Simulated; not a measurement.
## LaMg$_{2}$Si$_{2}$: single-point calculation

- system: LaMg$_{2}$Si$_{2}$ (P4/mmm, 20 atoms in the cell)
- method: DFT, r2SCAN, dispersion d4, plane waves, PAW, no spin polarisation

The structure derives from a Materials Project entry. Figures and captions count atoms from 1; the log counts them from 0 in places.

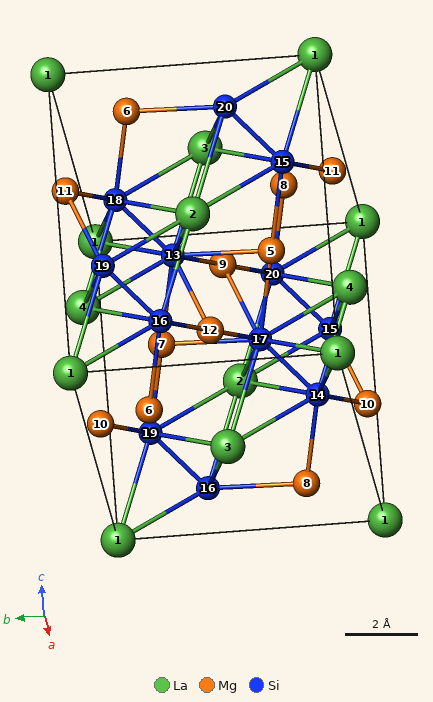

The input geometry (ball-and-stick view of the cell of the calculation, seen at an oblique angle; atoms are numbered from 1 in the order of the input). An atom can appear more than once, as a periodic image.

## The input
```yaml
crystal:
  lattice:
    - [4.3183515444, 4.3183515444, 5.8220105008]
    - [4.3183515444, -4.3183515444, -5.8220105008]
    - [-4.3183515444, 4.3183515444, -5.8220105008]
  atoms:
    - { symbol: La, position: [0.0, 0.0, 0.0] }
    - { symbol: La, position: [0.0, 0.5, 0.5] }
    - { symbol: La, position: [0.5, 0.5, 0.0] }
    - { symbol: La, position: [0.5, 0.0, 0.5] }
    - { symbol: Mg, position: [0.25, 0.25, 0.5] }
    - { symbol: Mg, position: [0.25, 0.75, 0.0] }
    - { symbol: Mg, position: [0.75, 0.75, 0.5] }
    - { symbol: Mg, position: [0.75, 0.25, 0.0] }
    - { symbol: Mg, position: [0.75, 0.5, 0.75] }
    - { symbol: Mg, position: [0.75, 0.0, 0.25] }
    - { symbol: Mg, position: [0.25, 0.0, 0.75] }
    - { symbol: Mg, position: [0.25, 0.5, 0.25] }
    - { symbol: Si, position: [0.5, 0.6506870735, 0.6506870735] }
    - { symbol: Si, position: [0.5, 0.1506870735, 0.1506870735] }
    - { symbol: Si, position: [0.0, 0.1506870735, 0.6506870735] }
    - { symbol: Si, position: [0.0, 0.6506870735, 0.1506870735] }
    - { symbol: Si, position: [0.5, 0.3493129265, 0.3493129265] }
    - { symbol: Si, position: [0.5, 0.8493129265, 0.8493129265] }
    - { symbol: Si, position: [0.0, 0.8493129265, 0.3493129265] }
    - { symbol: Si, position: [0.0, 0.3493129265, 0.8493129265] }
basis:
  ecutwfc: 500
  xc_grid: 3
kpoints:
  mp_grid: { grid: [4, 4, 4], shift: [0.5, 0.5, 0.5] }
hamiltonian:
  xc: r2scan
  dispersion: d4
scf:
  occupations: { method: gaussian, width: 0.05 }
output:
  forces: true
  eigenvalues: true
  stress: true
```

Hardware: 8 threads of Arm Neoverse V2, 24 GiB of memory available, shared host.

Run as:
```bash
dft run input.yaml --threads 8 --pin off --max-ram 14336MiB --backend cpu --events-out ev --progress --plain --runs-dir out
```

## Log
```
Engine: dft, aarch64-unknown-linux-gnu
Pseudopotentials: kind: paw
Pseudopotential: La, paw, valence charge 11, recommended cutoff 500 eV (meta_gga), La.paw
Pseudopotential: Mg, paw, valence charge 10, recommended cutoff 500 eV (meta_gga), Mg.paw
Pseudopotential: Si, paw, valence charge 4, recommended cutoff 500 eV (meta_gga), Si.paw
Functional definition: r2SCAN
  parameter k0 = 0.174
  parameter k1 = 0.065
  parameter a1 = 4.9479
  exchange = r2scan_x(k0 = k0, k1 = k1, a1 = a1)
  correlation = r2scan_c
Crystal: 20 atoms, lattice volume = 434.279 Å³
Basis set: ecut = 500 eV, 11053 PW (Γ), exchange–correlation on 192×192×192 points (27 copies of the dense FFT grid, shifted against one another)
Bands: 98, of which v1, the nominal top of the filled ones, is band 78 counted from 1 (77 counted from 0)
Symmetry: 64 space group operations
Space group: P4/mmm (ITA 123), of the structure as read, at distance tolerance 7.6e-5 Å
k-points: 11 of 64
Non-local potential: La, projectors of the file, l = 0: 3, l = 1: 2, l = 2: 2, l = 3: 3
Non-local potential: Mg, projectors of the file, l = 0: 3, l = 1: 2, l = 2: 1
Non-local potential: Si, projectors of the file, l = 0: 2, l = 1: 2, l = 2: 2
PAW form: soft (Blöchl's): semilocal exchange-correlation on the pseudo side does not see the compensation charge
PAW frozen core: La, regenerated for the run's functional (the file was generated under x = pbe(κ = 0.804, μ = 0.2195149727645171), c = pbe(β = 0.06672455060314922))
PAW frozen core: Mg, regenerated for the run's functional (the file was generated under x = pbe(κ = 0.804, μ = 0.2195149727645171), c = pbe(β = 0.06672455060314922))
PAW frozen core: Si, regenerated for the run's functional (the file was generated under x = pbe(κ = 0.804, μ = 0.2195149727645171), c = pbe(β = 0.06672455060314922))
PAW one-centre angular grid: La, 974 points (default); XC on 160 Gauss nodes
PAW one-centre angular grid: Mg, 302 points (default); XC on 224 Gauss nodes
PAW one-centre angular grid: Si, 302 points (default); XC on 160 Gauss nodes
Initial density: superposition of atomic densities (neutral atoms: chi_scale 0, normalization atom), corrected by the library's trained network
Initial wavefunctions: pseudopotential atomic-orbital guess
Functional: x = r2scan, c = r2scan; τ floored in thin density (d = 2e-4 eV/Å³)
SCF iter   1: F=—  HF=-45594.352566 eV  |F-HF|=—  |Δ(HF+E_count)|=         —  Δρ=7.76e-3  dr2=3.48e-1  dr2_τ=5.37e-2  ethr=1.77e-3  ⟨swp⟩=9.5  Hψ=4979  notcnv=0  defer=21
preconditioner: auto → Kerker (q_TF=auto, 2.300 Å⁻¹)  [metal: Δε(μ)=0.003 eV  Ē_g=5.942 eV  σ=0.050 eV  W_gap=0.03  n_scr=88 (ndim 8)  ℏωp=13.8 eV  f_vac=0.000  D(μ)=8.99/eV (n_scr^D=58)]
SCF iter   2: F=—  HF=-45594.657388 eV  |F-HF|=—  |Δ(HF+E_count)|=   3.05e-1  Δρ=4.16e-3  dr2=1.46e-1  dr2_τ=1.93e-3  ethr=2.23e-4  ⟨swp⟩=3.9  Hψ=1959  notcnv=0  defer=132
SCF iter   3: F=—  HF=-45594.630978 eV  |F-HF|=—  |Δ(HF+E_count)|=   2.64e-2  Δρ=7.26e-4  dr2=3.27e-3  dr2_τ=3.24e-4  ethr=9.34e-5  ⟨swp⟩=4.5  Hψ=1636  notcnv=0  defer=132
SCF iter   4: F=—  HF=-45594.632758 eV  |F-HF|=—  |Δ(HF+E_count)|=   1.78e-3  Δρ=3.29e-4  dr2=9.05e-4  dr2_τ=1.02e-5  ethr=2.09e-6  ⟨swp⟩=2.5  Hψ=1547  notcnv=0  defer=132
SCF iter   5: F=—  HF=-45594.632900 eV  |F-HF|=—  |Δ(HF+E_count)|=   1.42e-4  Δρ=9.00e-5  dr2=6.39e-5  dr2_τ=4.12e-7  ethr=5.80e-7  ⟨swp⟩=2.0  Hψ=1275  notcnv=0  defer=132
SCF iter   6: F=—  HF=-45594.632902 eV  |F-HF|=—  |Δ(HF+E_count)|=   2.51e-6  Δρ=2.18e-5  dr2=2.98e-6  dr2_τ=2.76e-8  ethr=4.09e-8  ⟨swp⟩=2.0  Hψ=1562  notcnv=0  defer=132
SCF iter   7: F=—  HF=-45594.632904 eV  |F-HF|=—  |Δ(HF+E_count)|=   1.12e-6  Δρ=6.58e-6  dr2=3.15e-7  dr2_τ=1.27e-9  ethr=1.91e-9  ⟨swp⟩=2.0  Hψ=1430  notcnv=0  defer=132
SCF iter   8: F=-45594.632904 eV  HF=-45594.632904 eV  |F-HF|=5.24e-10  |Δ(HF+E_count)|=   1.68e-7  Δρ=1.23e-6  dr2=7.86e-9  dr2_τ=1.83e-10  ethr=6.41e-11  ⟨swp⟩=16.5  Hψ=6096  notcnv=0
SCF 1 converged in 8 iterations: F = -45594.632904 eV  dr2 = 7.86e-9
  greatest PAW one-centre occupation: 1.000 electrons in one spin orbital (limit 2), on the Mg atom at site 11 (counted from 0), in its partial waves of l = 0
```

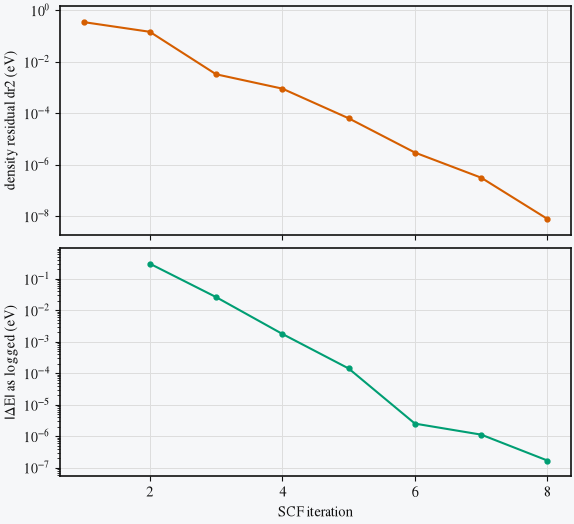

Convergence of the self-consistent field: density residual dr2 and size of the energy change against the SCF iteration. The residual falls at every step.

```
SCF converged after 8 iterations
Free energy (F): -45594.632904 eV
Harris-Foulkes:  -45594.632904 eV  (|F-HF|=5.24e-10)
Internal energy: -45594.620776 eV  (E = F + TS)
E sigma→0 (E₀):  -45594.626840 eV
Entropy (-TS):   -0.012127 eV (-0.606 meV/atom)
Fermi energy:    8.828531 eV
--- Per-component energies (eV) ---
  E_band       = -2905.366047
  E_kinetic    = 1689.152761
  E_local      = -14825.236768  (includes V_loc(G=0)·N_el)
  E_nonlocal   = 1340.089939
  E_hartree    = 5394.544511
  E_xc         = -1158.412282
  E_vxc        = -1354.137809  (∫ρ·V_xc dr)
  E_paw        = -28273.306749  (= ΣΔE_a)
  E_vpaw       = -612.145524  (= ΣTr[D̂ρ^β])
  E_aug_tail   = 0.000028  (compensation charges beyond the density's cutoff)
  E_vtau       = 67.826437  (kinetic-family band-sum trace: ∫τ·v_τ [+ j·A + Jᵃ·Aᵃ] dr)
  E_ewald      = -9759.293195
  E_disp       = -1.611941  (pairwise vdW)
  E_core_change = -0.547080  (= ΣΔE_core)
  E_smearing   = -0.012127  (= −TS)
  E_closure    = 0.000000  (closes the sum)
  Σ components = -45594.632904   (vs F -45594.632904, Δ=0.00e0)
--- Forces (eV/Å), atoms counted from 1 ---
  atom   1  La     0.00000000     0.00000000     0.00000000
  atom   2  La    -0.00000000     0.00000000     0.00000000
  atom   3  La     0.00000000    -0.00000000    -0.00000000
  atom   4  La     0.00000000     0.00000000    -0.00000000
  atom   5  Mg     0.00000000     0.00000000     0.00000000
  atom   6  Mg     0.00000000     0.00000000     0.00000000
  atom   7  Mg     0.00000000     0.00000000     0.00000000
  atom   8  Mg     0.00000000     0.00000000     0.00000000
  atom   9  Mg     0.00000000    -0.00000000     0.00000000
  atom  10  Mg    -0.00000000    -0.00000000     0.00000000
  atom  11  Mg    -0.00000000    -0.00000000     0.00000000
  atom  12  Mg    -0.00000000    -0.00000000     0.00000000
  atom  13  Si    -0.00000000    -0.00000000     0.02687419
  atom  14  Si    -0.00000000    -0.00000000     0.02687419
  atom  15  Si    -0.00000000    -0.00000000     0.02687419
  atom  16  Si    -0.00000000    -0.00000000     0.02687419
  atom  17  Si    -0.00000000     0.00000000    -0.02687419
  atom  18  Si    -0.00000000    -0.00000000    -0.02687419
  atom  19  Si     0.00000000     0.00000000    -0.02687419
  atom  20  Si     0.00000000    -0.00000000    -0.02687419
  max |Σ_I F_I| component: 3.47e-17 eV/Å
--- Stress (GPa, compression-positive) ---
       -0.647962      -0.000000       0.000000
       -0.000000      -0.647962       0.000000
       -0.000000      -0.000000      -0.534609
  P = ⅓ Tr σ = -0.6102 GPa (-6.102 kbar)
--- Band table (eV; the first three rows and the last of 11) ---
  k-point 0: bands = ["-69.8603", "-69.8593", "-69.8593", "-69.8589", "-69.8584", "-69.8580", "-69.8580", "-69.8571", "-34.9883", "-34.9829", "-34.9814", "-34.9814", "-34.9782", "-34.9744", "-34.9702", "-34.9702", "-34.9648", "-34.9648", "-34.9612", "-34.9563", "-34.9532", "-34.9532", "-34.9515", "-34.9462", "-34.9453", "-34.9437", "-34.9437", "-34.9431", "-34.9422", "-34.9416", "-34.9416", "-34.9401", "-24.9975", "-24.9872", "-24.9872", "-24.9776", "-8.5047", "-8.5047", "-8.4467", "-8.4268", "-8.3601", "-8.3405", "-8.3405", "-8.3016", "-8.2873", "-8.2657", "-8.2387", "-8.2387", "-1.2651", "-0.7103", "-0.2745", "-0.2745", "1.0701", "1.0701", "2.1246", "2.7471", "4.0589", "4.5070", "4.6515", "4.6515", "5.2561", "5.4052", "5.7025", "5.7025", "6.1324", "6.3926", "6.3926", "6.4047", "6.6556", "7.0069", "7.0069", "7.0544", "7.4539", "7.5865", "7.5865", "7.9915", "8.3320", "9.0781", "9.1173", "9.3215", "9.3215", "9.9033", "9.9033", "10.2672", "10.3206", "10.6498", "10.6498", "10.7014", "10.7416", "10.7416", "10.8723", "10.8723", "10.9784", "10.9961", "11.0978", "11.1091", "11.1477", "11.1638"]
  k-point 1: bands = ["-69.8599", "-69.8599", "-69.8592", "-69.8592", "-69.8582", "-69.8582", "-69.8574", "-69.8574", "-34.9856", "-34.9856", "-34.9827", "-34.9827", "-34.9741", "-34.9741", "-34.9704", "-34.9704", "-34.9649", "-34.9649", "-34.9606", "-34.9606", "-34.9518", "-34.9518", "-34.9489", "-34.9489", "-34.9447", "-34.9447", "-34.9435", "-34.9435", "-34.9418", "-34.9418", "-34.9407", "-34.9407", "-24.9923", "-24.9923", "-24.9824", "-24.9824", "-8.4727", "-8.4727", "-8.3952", "-8.3952", "-8.3513", "-8.3513", "-8.3376", "-8.3376", "-8.3204", "-8.3204", "-8.2562", "-8.2562", "-0.8098", "-0.8098", "-0.5324", "-0.5324", "1.5003", "1.5003", "1.8177", "1.8177", "4.5566", "4.5566", "4.8270", "4.8270", "5.5591", "5.5591", "5.7595", "5.7595", "6.1740", "6.1740", "6.3975", "6.3975", "6.5203", "6.5203", "7.0235", "7.0235", "7.1537", "7.1537", "7.7575", "7.7575", "8.3218", "8.3218", "9.3531", "9.3531", "10.0021", "10.0021", "10.5815", "10.5815", "10.5932", "10.5932", "10.7446", "10.7446", "10.8297", "10.8297", "10.9516", "10.9516", "10.9859", "10.9859", "11.1096", "11.1096", "11.1521", "11.1521"]
  k-point 2: bands = ["-69.8604", "-69.8594", "-69.8587", "-69.8587", "-69.8587", "-69.8587", "-69.8580", "-69.8569", "-34.9891", "-34.9813", "-34.9813", "-34.9804", "-34.9762", "-34.9759", "-34.9758", "-34.9683", "-34.9668", "-34.9599", "-34.9590", "-34.9585", "-34.9541", "-34.9531", "-34.9531", "-34.9455", "-34.9454", "-34.9438", "-34.9427", "-34.9427", "-34.9426", "-34.9426", "-34.9415", "-34.9399", "-24.9997", "-24.9891", "-24.9850", "-24.9756", "-8.5485", "-8.5176", "-8.4765", "-8.4221", "-8.3631", "-8.3491", "-8.3353", "-8.2942", "-8.2843", "-8.2314", "-8.2259", "-8.1969", "-1.4405", "-0.7738", "-0.0887", "0.0033", "0.7168", "0.8810", "2.7571", "3.2585", "3.4004", "4.3901", "4.7374", "4.8029", "4.9706", "5.0376", "5.0948", "5.4999", "6.1887", "6.4720", "6.6147", "6.7120", "6.8763", "6.9518", "7.1466", "7.3649", "7.5702", "7.7143", "8.2308", "8.2966", "8.4541", "8.8246", "9.0583", "9.2232", "9.4235", "9.6773", "9.9452", "9.9543", "9.9795", "10.1150", "10.1806", "10.4143", "10.5593", "10.5704", "10.6724", "10.9023", "10.9062", "10.9367", "11.1527", "11.1597", "11.1597", "11.1992"]
  k-point 10: bands = ["-69.8606", "-69.8587", "-69.8587", "-69.8587", "-69.8587", "-69.8587", "-69.8587", "-69.8568", "-34.9903", "-34.9821", "-34.9821", "-34.9772", "-34.9746", "-34.9746", "-34.9741", "-34.9741", "-34.9607", "-34.9607", "-34.9601", "-34.9601", "-34.9587", "-34.9522", "-34.9522", "-34.9457", "-34.9442", "-34.9427", "-34.9427", "-34.9427", "-34.9427", "-34.9426", "-34.9426", "-34.9397", "-25.0015", "-24.9872", "-24.9872", "-24.9735", "-8.5692", "-8.5692", "-8.4572", "-8.4572", "-8.3915", "-8.3266", "-8.3266", "-8.2995", "-8.2310", "-8.2310", "-8.1916", "-8.1916", "-1.0641", "-0.5092", "-0.4751", "-0.4751", "0.6513", "1.8339", "2.3130", "2.3130", "3.5875", "3.5875", "4.7649", "4.7649", "4.9623", "4.9623", "6.0385", "6.2756", "6.2756", "6.4304", "6.4304", "6.7221", "6.7221", "7.3223", "7.3223", "7.4687", "7.5898", "8.0075", "8.0075", "8.0501", "8.0501", "8.1506", "8.9430", "9.5158", "9.5158", "10.3283", "10.4262", "10.5545", "10.5545", "10.5816", "10.6241", "10.6241", "10.8469", "10.9039", "10.9039", "11.0319", "11.0319", "11.1209", "11.1209", "11.1248", "11.1248", "11.1329"]
```

## Key numbers

| quantity | value |
| --- | --- |
| outcome | converged |
| space group (tolerance 0.01 Å) | P4/mmm (123) |
| electrons treated | 156 |
| free energy | −45594.6329 eV |
| Fermi energy | 8.829 eV |
| gap on the k-point mesh | none (metallic) |
| pressure | −0.61 GPa |
| largest force (length of the vector) | 0.027 eV/Å |
| wall time | 10 s (CPU time 79 s) |
| peak memory | 3.3 GiB |

Settings chosen away from the usual ones: hamiltonian.dispersion set to d4.
